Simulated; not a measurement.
# CH₆F₂Si₂: one molecule under many settings, part 2 of 2

Gaussian basis; the settings change from run to run.

## (9) wB97X-V/pcseg-2

Options: atoms shaken by 0.03 Å, density fitting with def2-universal-jkfit.

in.yaml

```yaml
crystal:
  periodic: [false, false, false]
  atoms:
    - {symbol: F, position_ang: [-2.097737, -0.052550, -0.685487]}
    - {symbol: C, position_ang: [-1.396971, 0.956384, -0.096374]}
    - {symbol: Si, position_ang: [0.420544, 0.662072, -0.385200]}
    - {symbol: F, position_ang: [1.234874, 1.788158, 0.467699]}
    - {symbol: Si, position_ang: [1.120834, -1.472475, 0.397507]}
    - {symbol: H, position_ang: [-1.768398, 1.863784, -0.456160]}
    - {symbol: H, position_ang: [-1.677687, 0.904101, 1.054292]}
    - {symbol: H, position_ang: [0.735784, 0.928275, -1.702444]}
    - {symbol: H, position_ang: [0.434457, -2.496756, -0.539225]}
    - {symbol: H, position_ang: [2.546875, -1.642008, 0.277330]}
    - {symbol: H, position_ang: [0.610346, -1.724184, 1.731426]}
basis:
  gaussian: {orbitals: pcseg-2, fitting: {mean_field: def2-universal-jkfit}}
hamiltonian: {xc: {name: wB97X-V}}
output: {forces: true}
```

Started as:

```
$ dft run in.yaml --threads 4 --pin off --events-out ev --progress --plain --max-ram 10444MiB
```

What it wrote (excerpt; [...] marks lines left out):

```text
Functional definition: wB97X-V
  name "wB97X-V"
  cite "Mardirossian & Head-Gordon, Phys. Chem. Chem. Phys. 16, 9904 (2014) doi:10.1039/C3CP54374A"
  cite "Becke, J. Chem. Phys. 107, 8554 (1997) doi:10.1063/1.475007"
  cite "Vydrov & Van Voorhis, J. Chem. Phys. 133, 244103 (2010) doi:10.1063/1.3521275"
[...]
      + integral(e_c_pw_opposite_spin*poly(b97_u_opposite, cos0, cos1)) + vv10(b, c)
593 factors; integrals over basis functions are off by at most 1.3e0 eV
593 factors; integrals over basis functions are off by at most 2.2e-6 eV
[...]
mean field -22323.58431937 eV, -820.3765922678 hartree, gradient 2.0e-5 eV, S^2 0.000000; 0 other end points of the search recorded, 0 dependent functions left out
[...]
reference -22323.58431654 eV, -820.3765921641 hartree; 29, 29 occupied and 213, 213 virtual orbitals, 593 factors
Total energy: -22323.58431654 eV, -820.3765921641 hartree
[...]
Atom 1 at    -1.396971     0.956384    -0.096374 Å, force    -0.096173    -0.853389     3.688755 eV/Å
Atom 2 at     0.420544     0.662072    -0.385200 Å, force     0.666816    -0.207891     2.589398 eV/Å
Atom 3 at     1.234874     1.788158     0.467699 Å, force    -0.295442    -0.227585    -0.127111 eV/Å
Atom 4 at     1.120834    -1.472475     0.397507 Å, force    -1.481936    -0.296292    -1.573704 eV/Å
Atom 5 at    -1.768398     1.863784    -0.456160 Å, force    -0.503210     1.732734    -0.635147 eV/Å
Atom 6 at    -1.677687     0.904101     1.054292 Å, force     0.760685     0.311720    -2.042559 eV/Å
Atom 7 at     0.735784     0.928275    -1.702444 Å, force     0.472263     0.247438    -2.297123 eV/Å
Atom 8 at     0.434457    -2.496756    -0.539225 Å, force     0.484833     0.594983     0.586208 eV/Å
Atom 9 at     2.546875    -1.642008     0.277330 Å, force     0.808449    -0.041994     0.074172 eV/Å
Atom 10 at     0.610346    -1.724184     1.731426 Å, force    -0.057388    -0.032582     0.652277 eV/Å
Dipole moment:    -0.004070     0.026512     0.018903 e Å
```

Run time: 7 s. Hardware: 4 threads of Intel Xeon at 2.80GHz, shared host; peak memory 0.7 GiB.

Largest force 3.787 eV/Å, dipole 0.16 D.

## (10) r2SCAN/6-31++G**

This run has atoms shaken by 0.03 Å.

in.yaml

```yaml
crystal:
  periodic: [false, false, false]
  atoms:
    - {symbol: F, position_ang: [-2.135846, -0.082050, -0.683025]}
    - {symbol: C, position_ang: [-1.449290, 0.949874, -0.025642]}
    - {symbol: Si, position_ang: [0.396458, 0.659439, -0.381221]}
    - {symbol: F, position_ang: [1.206951, 1.759173, 0.491664]}
    - {symbol: Si, position_ang: [1.089867, -1.440299, 0.325022]}
    - {symbol: H, position_ang: [-1.763288, 1.905383, -0.467820]}
    - {symbol: H, position_ang: [-1.650504, 0.956782, 1.087827]}
    - {symbol: H, position_ang: [0.725918, 0.890927, -1.763750]}
    - {symbol: H, position_ang: [0.461965, -2.510972, -0.544509]}
    - {symbol: H, position_ang: [2.542191, -1.584221, 0.254624]}
    - {symbol: H, position_ang: [0.608207, -1.733969, 1.738371]}
basis:
  gaussian: {orbitals: "6-31++G**"}
hamiltonian: {xc: {name: r2SCAN}}
output: {forces: true}
```

The command is unchanged.

What it wrote (excerpt; [...] marks lines left out):

```text
Functional definition: r2SCAN
  name "r2SCAN"
  cite "Furness, Kaplan, Ning, Perdew & Sun, J. Phys. Chem. Lett. 11, 8208 (2020) doi:10.1021/acs.jpclett.0c02405"
  cite "Furness, Kaplan, Ning, Perdew & Sun, J. Phys. Chem. Lett. 11, 9248 (2020) doi:10.1021/acs.jpclett.0c03077"
  parent r2scan
[...]
1340 factors; their error is unknown
[...]
mean field -22319.87309194 eV, -820.2402071754 hartree, gradient 5.0e-5 eV, S^2 0.000000; 0 other end points of the search recorded, 0 dependent functions left out
[...]
reference -22319.87312759 eV, -820.2402084857 hartree; 29, 29 occupied and 110, 110 virtual orbitals, 1340 factors
Total energy: -22319.87312759 eV, -820.2402084857 hartree
Atom 0 at    -2.135846    -0.082050    -0.683025 Å, force    -0.316945    -0.175057     0.167701 eV/Å
Atom 1 at    -1.449290     0.949874    -0.025642 Å, force     0.534616     0.424266     0.598582 eV/Å
Atom 2 at     0.396458     0.659439    -0.381221 Å, force    -0.209644    -0.404121     0.786460 eV/Å
Atom 3 at     1.206951     1.759173     0.491664 Å, force     0.236345     0.476424     0.279962 eV/Å
Atom 4 at     1.089867    -1.440299     0.325022 Å, force    -0.958534    -0.867556     0.296490 eV/Å
Atom 5 at    -1.763288     1.905383    -0.467820 Å, force    -0.209150    -0.041872     0.175574 eV/Å
Atom 6 at    -1.650504     0.956782     1.087827 Å, force    -0.099578    -0.163133    -1.097018 eV/Å
Atom 7 at     0.725918     0.890927    -1.763750 Å, force     0.068216     0.179193    -0.933764 eV/Å
Atom 8 at     0.461965    -2.510972    -0.544509 Å, force     0.210904     0.346393     0.174973 eV/Å
Atom 9 at     2.542191    -1.584221     0.254624 Å, force     0.506360     0.008734     0.002711 eV/Å
Atom 10 at     0.608207    -1.733969     1.738371 Å, force     0.237408     0.216728    -0.451671 eV/Å
Dipole moment:    -0.009790     0.103573     0.001414 e Å
```

Wall time 2.9 s (4 threads of Intel Xeon at 2.80GHz, shared host).

Largest force 1.326 eV/Å, dipole 0.50 D.

## (11) All runs side by side

```csv
level,charge,multiplicity,geometry,functions,energy (eV),time
SPW92/6-31++G**,1,2,relaxed,139,-22205.533,3.4 s
wB97M-V/aug-pcseg-2,0,1,relaxed,376,-22325.089,2 min
B97/def2-SVPD,0,1,shaken,162,-22308.449,5.5 s
PBE-QIDH/x2c-TZVPPall,0,3,relaxed,261,-22342.048,11 s
CAM-B3LYP/def2-mTZVPP,0,3,shaken,151,-22316.709,37 s
PBE/x2c-TZVPPall,0,3,relaxed,261,-22347.041,12 s
wB97/def2-SVPD,0,1,relaxed,162,-22313.988,5.5 s
wB97X-V/pcseg-2,0,1,shaken,242,-22323.584,7 s
r2SCAN/6-31++G**,0,1,shaken,139,-22319.873,2.9 s
```

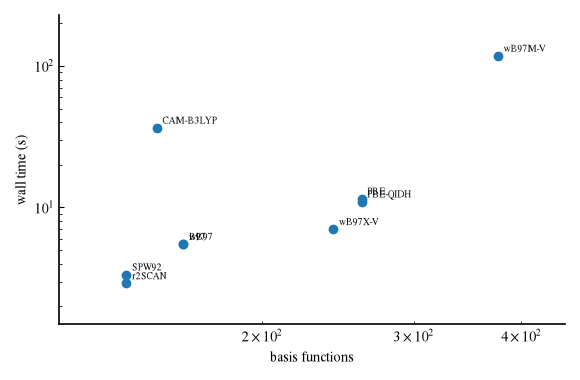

Wall time against the number of basis functions (shared host).

## (12) Summary of results

The summary covers parts 1 to 2.

```
                                         quantity                       value
                                             runs                           9
                                         quickest     r2SCAN/6-31++G**, 2.9 s
                                          slowest  wB97M-V/aug-pcseg-2, 2 min
spread of total energies, same state and geometry                     11.1 eV
                  dipole, same state and geometry              0.24 to 0.31 D
```

**Reading.** wB97M-V/aug-pcseg-2 took 40 times as long as r2SCAN/6-31++G**. The jobs differ in tasks and options as well as level. Total energies at one charge and spin differ by 11 eV between levels, so only differences within one level mean anything. At the PBE0-D4/def2-TZVP geometry and in the same state, the sound runs without point charges leave forces up to 1.58 eV/Å (wB97/def2-SVPD), against 10.0 eV/Å where the atoms were moved.
